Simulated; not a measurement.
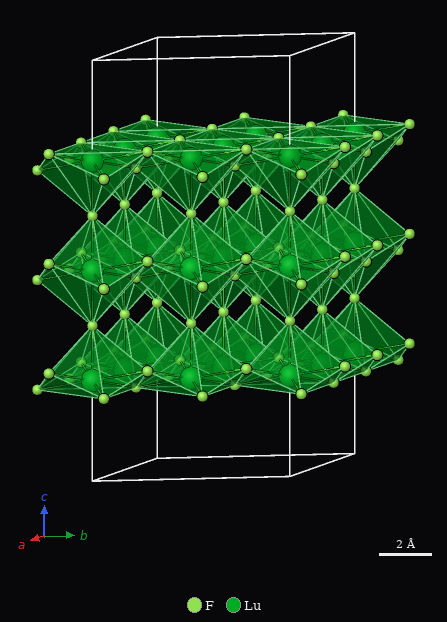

The structure (polyhedral view of the 2 × 2 repeat of the cell, with the vacuum cut short, seen slightly off an axis; polyhedra are completed across the faces of the cell).

## Single-point calculation of Lu₃F₈ (part 1 of 2)

- system: Lu₃F₈ (slab, 11 atoms in the cell)
- method: DFT PBE, scalar-relativistic, plane waves, PAW, no spin polarisation

The structure derives from a Materials Project entry. It belongs to a series of runs on one base structure; here: field axis: 1. Figures and captions count atoms from 1; the log counts them from 0 in places.

Input file
```yaml
crystal:
  lattice:
    - [3.9259899027, 0.0, 0.0]
    - [-1.9629949513, 3.4000069907, 0.0]
    - [0.0, 0.0, 24.5236338353]
  atoms:
    - { symbol: F, position: [0.6666666667, 0.3333333333, 0.3058274337] }
    - { symbol: Lu, position: [0.0, 0.0, 0.3242662402] }
    - { symbol: F, position: [0.3333333333, 0.6666666667, 0.3427050467] }
    - { symbol: F, position: [0.0, 0.0, 0.4121331201] }
    - { symbol: F, position: [0.6666666667, 0.3333333333, 0.4815611935] }
    - { symbol: Lu, position: [0.0, 0.0, 0.5] }
    - { symbol: F, position: [0.3333333333, 0.6666666667, 0.5184388065] }
    - { symbol: F, position: [0.0, 0.0, 0.5878668799] }
    - { symbol: F, position: [0.6666666667, 0.3333333333, 0.6572949533] }
    - { symbol: Lu, position: [0.0, 0.0, 0.6757337598] }
    - { symbol: F, position: [0.3333333333, 0.6666666667, 0.6941725663] }
basis:
  ecutwfc: 420
kpoints:
  mp_grid: { grid: [9, 9, 1] }
hamiltonian:
  xc: pbe
scf:
  occupations: { method: gaussian, width: 0.05 }
output:
  forces: true
  stress: true
  eigenvalues: true
efield:
  axis: 1
  dipole_correction: true
  ramp_width: 0.04
```

Run as:
```bash
dft run input.yaml --threads 2 --pin off --max-ram 5632MiB --backend cpu --events-out ev --progress --plain --runs-dir out
```

The program's output
```
Engine: dft, aarch64-unknown-linux-gnu
Pseudopotentials: kind: paw
Pseudopotential: F, paw, valence charge 7, recommended cutoff 420 eV (normal), F.paw
Pseudopotential: Lu, paw, valence charge 25, recommended cutoff 420 eV (normal), Lu.paw
Functional definition: PBE
  parameter kappa = 0.804
  parameter beta = 0.06672455060314922
  exchange = pbe_x(kappa = kappa, mu = beta*pi^2/3)
  correlation = pbe_c(beta = beta)
Crystal: 11 atoms, lattice volume = 327.351 Å³
Basis set: ecut = 420 eV, 6501 PW (Γ), exchange–correlation on 54×54×360 points (8 copies of the dense FFT grid, shifted against one another)
Bands: 79, of which v1, the nominal top of the filled ones, is band 66 counted from 1 (65 counted from 0)
Symmetry: 2 space group operations
k-points: 25 of 81 (time reversal used)
Non-local potential: F, projectors of the file, l = 0: 2, l = 1: 2, l = 2: 1
Non-local potential: Lu, projectors of the file, l = 0: 3, l = 1: 2, l = 2: 2, l = 3: 3
PAW form: soft (Blöchl's): semilocal exchange-correlation on the pseudo side does not see the compensation charge
PAW one-centre angular grid: F, 110 points (default); XC on 64 Gauss nodes
PAW one-centre angular grid: Lu, 590 points (default); XC on 64 Gauss nodes
Initial density: superposition of atomic densities (neutral atoms: chi_scale 0, normalization atom), corrected by the library's trained network
Initial wavefunctions: pseudopotential atomic-orbital guess
Functional: x = pbe(κ = 0.804, μ = 0.2195149727645171), c = pbe(β = 0.06672455060314922)
SCF iter   1: F=—  HF=-50765.444791 eV  |F-HF|=—  |Δ(HF+E_count)|=         —  Δρ=4.12e-1  dr2=7.30e2  ethr=1.77e-3  p=-19.250 e·Å  D=-1.06e1 V/Å  ΔV_dip=36.18 eV  dr2_dipole=3.68e2  V_vac-E_F(+/−)=12.99/-13.14 eV  ⟨swp⟩=11.7  Hψ=13454  notcnv=0  defer=20
efield: sawtooth ramp at fractional position 0.8133 (placed from the atoms, in the widest stretch of the axis that holds none; the zero of the levels goes with the place), width 0.0400; the density the first Hamiltonian is built on has a dipole p = -19.250 e·Å; the dipole correction subtracts the counter field D = -1.06e1 V/Å, which shifts the + side's vacuum level by +36.18 eV against the − side's; the planar-averaged density in the ramp window peaks in size at 1.1e0 e/Å³
preconditioner: auto → LDOS  [metal: Δε(μ)=0.020 eV  Ē_g=13.938 eV  σ=0.050 eV  W_gap=0.21  n_scr=84 (ndim 8)  ℏωp=21.0 eV  f_vac=0.548  D(μ)=5.42/eV (n_scr^D=12)  β→1.0]
SCF iter   2: F=—  HF=-50962.774427 eV  |F-HF|=—  |Δ(HF+E_count)|=    1.97e2  Δρ=7.58e-1  dr2=2.55e3  ethr=1.77e-3  p=-5.408 e·Å  D=-2.99e0 V/Å  ΔV_dip=10.16 eV  dr2_dipole=3.65e2  V_vac-E_F(+/−)=-0.28/-5.80 eV  ⟨swp⟩=21.7  Hψ=29109  notcnv=1  defer=266  recentre
SCF iter   3: F=—  HF=-50653.753052 eV  |F-HF|=—  |Δ(HF+E_count)|=    3.09e2  Δρ=1.78e-1  dr2=8.84e1  ethr=1.77e-3  p=-13.460 e·Å  D=-7.44e0 V/Å  ΔV_dip=25.30 eV  dr2_dipole=1.24e-2  V_vac-E_F(+/−)=10.07/-7.45 eV  ⟨swp⟩=13.2  Hψ=16817  notcnv=0  defer=217
SCF iter   4: F=—  HF=-50643.219069 eV  |F-HF|=—  |Δ(HF+E_count)|=    1.05e1  Δρ=2.14e-1  dr2=1.16e3  ethr=1.77e-3  p=-12.191 e·Å  D=-6.74e0 V/Å  ΔV_dip=22.91 eV  dr2_dipole=8.37e-1  V_vac-E_F(+/−)=10.10/-5.65 eV  ⟨swp⟩=12.6  Hψ=9421  notcnv=0  defer=207  recentre
SCF iter   5: F=—  HF=-50630.495486 eV  |F-HF|=—  |Δ(HF+E_count)|=    1.27e1  Δρ=1.17e-1  dr2=4.61e1  ethr=1.77e-3  p=-12.498 e·Å  D=-6.91e0 V/Å  ΔV_dip=23.49 eV  dr2_dipole=7.18e-1  V_vac-E_F(+/−)=9.05/-7.14 eV  ⟨swp⟩=14.5  Hψ=9072  notcnv=0  defer=204
SCF iter   6: F=—  HF=-50620.169412 eV  |F-HF|=—  |Δ(HF+E_count)|=    1.03e1  Δρ=3.45e-2  dr2=1.26e1  ethr=1.77e-3  p=-12.220 e·Å  D=-6.76e0 V/Å  ΔV_dip=22.97 eV  dr2_dipole=2.62e-2  V_vac-E_F(+/−)=8.22/-7.68 eV  ⟨swp⟩=10.2  Hψ=7725  notcnv=0  defer=220
SCF iter   7: F=—  HF=-50618.998637 eV  |F-HF|=—  |Δ(HF+E_count)|=    1.17e0  Δρ=2.60e-2  dr2=8.50e0  ethr=1.77e-3  p=-12.179 e·Å  D=-6.73e0 V/Å  ΔV_dip=22.89 eV  dr2_dipole=5.30e-2  V_vac-E_F(+/−)=7.71/-8.18 eV  ⟨swp⟩=8.5  Hψ=5259  notcnv=0  defer=212
SCF iter   8: F=—  HF=-50618.661714 eV  |F-HF|=—  |Δ(HF+E_count)|=   3.37e-1  Δρ=1.16e-2  dr2=4.38e-1  ethr=1.77e-3  p=-12.119 e·Å  D=-6.70e0 V/Å  ΔV_dip=22.78 eV  dr2_dipole=1.79e-2  V_vac-E_F(+/−)=7.68/-8.16 eV  ⟨swp⟩=5.6  Hψ=3630  notcnv=0  defer=210
SCF iter   9: F=—  HF=-50618.715943 eV  |F-HF|=—  |Δ(HF+E_count)|=   5.42e-2  Δρ=8.67e-3  dr2=1.89e0  ethr=3.34e-4  p=-12.032 e·Å  D=-6.65e0 V/Å  ΔV_dip=22.61 eV  dr2_dipole=1.89e-3  V_vac-E_F(+/−)=7.68/-8.06 eV  ⟨swp⟩=6.2  Hψ=4007  notcnv=0  defer=220  recentre
SCF iter  10: F=—  HF=-50618.688259 eV  |F-HF|=—  |Δ(HF+E_count)|=   2.77e-2  Δρ=8.09e-3  dr2=2.91e-1  ethr=3.34e-4  p=-12.057 e·Å  D=-6.66e0 V/Å  ΔV_dip=22.66 eV  dr2_dipole=1.01e-2  V_vac-E_F(+/−)=7.69/-8.08 eV  ⟨swp⟩=5.2  Hψ=3920  notcnv=0  defer=210
SCF iter  11: F=—  HF=-50618.695733 eV  |F-HF|=—  |Δ(HF+E_count)|=   7.47e-3  Δρ=4.10e-3  dr2=5.52e-2  ethr=2.22e-4  p=-12.007 e·Å  D=-6.64e0 V/Å  ΔV_dip=22.57 eV  dr2_dipole=3.51e-3  V_vac-E_F(+/−)=7.69/-8.02 eV  ⟨swp⟩=5.2  Hψ=2768  notcnv=0  defer=207
SCF iter  12: F=—  HF=-50618.704604 eV  |F-HF|=—  |Δ(HF+E_count)|=   8.87e-3  Δρ=1.48e-3  dr2=3.08e-2  ethr=4.21e-5  p=-11.963 e·Å  D=-6.61e0 V/Å  ΔV_dip=22.48 eV  dr2_dipole=2.23e-4  V_vac-E_F(+/−)=7.70/-7.96 eV  ⟨swp⟩=5.5  Hψ=4169  notcnv=0  defer=206
SCF iter  13: F=—  HF=-50618.705894 eV  |F-HF|=—  |Δ(HF+E_count)|=   1.29e-3  Δρ=8.52e-4  dr2=1.87e-2  ethr=2.35e-5  p=-11.949 e·Å  D=-6.61e0 V/Å  ΔV_dip=22.46 eV  dr2_dipole=2.26e-5  V_vac-E_F(+/−)=7.70/-7.94 eV  ⟨swp⟩=3.7  Hψ=2381  notcnv=0  defer=195
SCF iter  14: F=—  HF=-50618.706210 eV  |F-HF|=—  |Δ(HF+E_count)|=   3.16e-4  Δρ=3.54e-4  dr2=1.12e-3  ethr=1.42e-5  p=-11.941 e·Å  D=-6.60e0 V/Å  ΔV_dip=22.44 eV  dr2_dipole=4.48e-6  V_vac-E_F(+/−)=7.72/-7.91 eV  ⟨swp⟩=3.3  Hψ=2311  notcnv=0  defer=194
SCF iter  15: F=—  HF=-50618.706149 eV  |F-HF|=—  |Δ(HF+E_count)|=   6.18e-5  Δρ=2.36e-4  dr2=7.48e-4  ethr=8.58e-7  p=-11.939 e·Å  D=-6.60e0 V/Å  ΔV_dip=22.44 eV  dr2_dipole=1.12e-5  V_vac-E_F(+/−)=7.72/-7.90 eV  ⟨swp⟩=3.7  Hψ=3639  notcnv=0  defer=184
SCF iter  16: F=—  HF=-50618.706215 eV  |F-HF|=—  |Δ(HF+E_count)|=   6.63e-5  Δρ=1.55e-4  dr2=1.83e-4  ethr=5.71e-7  p=-11.940 e·Å  D=-6.60e0 V/Å  ΔV_dip=22.44 eV  dr2_dipole=8.92e-6  V_vac-E_F(+/−)=7.74/-7.89 eV  ⟨swp⟩=3.4  Hψ=2230  notcnv=0  defer=181
SCF iter  17: F=—  HF=-50618.706285 eV  |F-HF|=—  |Δ(HF+E_count)|=   6.97e-5  Δρ=1.38e-4  dr2=2.08e-4  ethr=1.40e-7  p=-11.941 e·Å  D=-6.60e0 V/Å  ΔV_dip=22.44 eV  dr2_dipole=8.47e-6  V_vac-E_F(+/−)=7.75/-7.88 eV  ⟨swp⟩=3.6  Hψ=3284  notcnv=0  defer=176
SCF iter  18: F=—  HF=-50618.706291 eV  |F-HF|=—  |Δ(HF+E_count)|=   6.61e-6  Δρ=1.08e-4  dr2=4.25e-5  ethr=1.40e-7  p=-11.942 e·Å  D=-6.60e0 V/Å  ΔV_dip=22.44 eV  dr2_dipole=3.47e-8  V_vac-E_F(+/−)=7.75/-7.88 eV  ⟨swp⟩=3.2  Hψ=3180  notcnv=0  defer=173
SCF iter  19: F=—  HF=-50618.706651 eV  |F-HF|=—  |Δ(HF+E_count)|=   3.59e-4  Δρ=4.37e-5  dr2=6.46e-6  ethr=3.24e-8  p=-11.942 e·Å  D=-6.60e0 V/Å  ΔV_dip=22.44 eV  dr2_dipole=6.59e-7  V_vac-E_F(+/−)=7.75/-7.88 eV  ⟨swp⟩=3.5  Hψ=3779  notcnv=0  defer=172
SCF iter  20: F=—  HF=-50618.706652 eV  |F-HF|=—  |Δ(HF+E_count)|=   1.64e-6  Δρ=1.95e-5  dr2=1.60e-6  ethr=4.93e-9  p=-11.943 e·Å  D=-6.60e0 V/Å  ΔV_dip=22.45 eV  dr2_dipole=1.93e-9  V_vac-E_F(+/−)=7.75/-7.88 eV  ⟨swp⟩=3.4  Hψ=3658  notcnv=0  defer=171
SCF iter  21: F=—  HF=-50618.706653 eV  |F-HF|=—  |Δ(HF+E_count)|=   1.08e-6  Δρ=1.03e-5  dr2=4.43e-7  ethr=1.22e-9  p=-11.943 e·Å  D=-6.60e0 V/Å  ΔV_dip=22.45 eV  dr2_dipole=1.11e-10  V_vac-E_F(+/−)=7.75/-7.88 eV  ⟨swp⟩=3.1  Hψ=3454  notcnv=0  defer=170
SCF iter  22: F=—  HF=-50618.706654 eV  |F-HF|=—  |Δ(HF+E_count)|=   5.42e-7  Δρ=6.20e-6  dr2=3.61e-7  ethr=3.38e-10  p=-11.943 e·Å  D=-6.60e0 V/Å  ΔV_dip=22.45 eV  dr2_dipole=6.37e-11  V_vac-E_F(+/−)=7.75/-7.88 eV  ⟨swp⟩=2.6  Hψ=3326  notcnv=0  defer=170
SCF iter  23: F=-50618.706654 eV  HF=-50618.706654 eV  |F-HF|=6.15e-9  |Δ(HF+E_count)|=   1.17e-7  Δρ=4.49e-6  dr2=7.29e-8  ethr=7.63e-11  p=-11.943 e·Å  D=-6.60e0 V/Å  ΔV_dip=22.45 eV  dr2_dipole=1.38e-9  V_vac-E_F(+/−)=7.75/-7.88 eV  ⟨swp⟩=22.3  Hψ=18796  notcnv=0
WARN: efield: at this solve's end the planar-averaged density reaches 1.10e0 e/Å³ inside the ramp window [0.5192, 0.1475] (bound 1e-5 e/Å³); the window's nearer edge stands 0.00 Å from this solve's nearest atom along the axis. Its work functions, free energy, forces, stress, dipole, levels and responses can be off, and this figure does not tell by how much. The cell may have no vacuum along `efield.axis`. A short vacuum, a low `basis.ecutwfc` or `basis.ecutrho_ratio` and negative occupations (`scf.occupations.method`) can put density there. See the manual's quickstart, § The vacuum guard
SCF 1 converged in 23 iterations: F = -50618.706654 eV  dr2 = 7.29e-8
  greatest PAW one-centre occupation: 0.998 electrons in one spin orbital (limit 2), on the Lu atom at site 5 (counted from 0), in its partial waves of l = 3
```

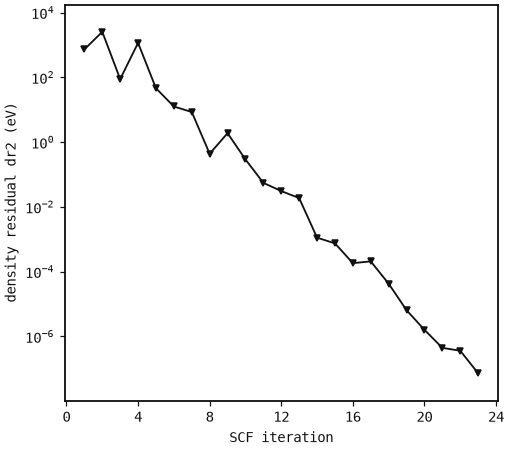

Convergence of the self-consistent field: density residual dr2 against the SCF iteration. The residual falls unevenly and jumps up by a factor of two or more 3 times on the way down.

```
SCF converged after 23 iterations
Free energy (F): -50618.706654 eV
Harris-Foulkes:  -50618.706654 eV  (|F-HF|=6.15e-9)
Internal energy: -50618.699701 eV  (E = F + TS)
E sigma→0 (E₀):  -50618.703177 eV
Entropy (-TS):   -0.006953 eV (-0.632 meV/atom)
Fermi energy:    1.537010 eV
Dipole field:    D = -6.601633 V/Å  (p = -11.942728 e·Å, saw-weighted, corrected)
Work function:   Φ+ = 7.7491 eV (in doubt: plateau slope 6.5e0 eV/Å)   Φ− = -7.8795 eV (in doubt: plateau slope 1.3e1 eV/Å)
Levels:          The Fermi level and band energies are counted from a zero that moves with the ramp; work functions are not
Vacuum region:   at the solve's end the planar-averaged density reaches 1.10e0 e/Å³ inside the ramp window [0.5192, 0.1475] (bound 1e-5 e/Å³)
```

The PBE single point behind this (11 atoms in its input) took 2 min of wall time on 2 threads of Arm Neoverse V1, with a peak memory of 0.85 GiB. The host was shared, and the program was a development build.
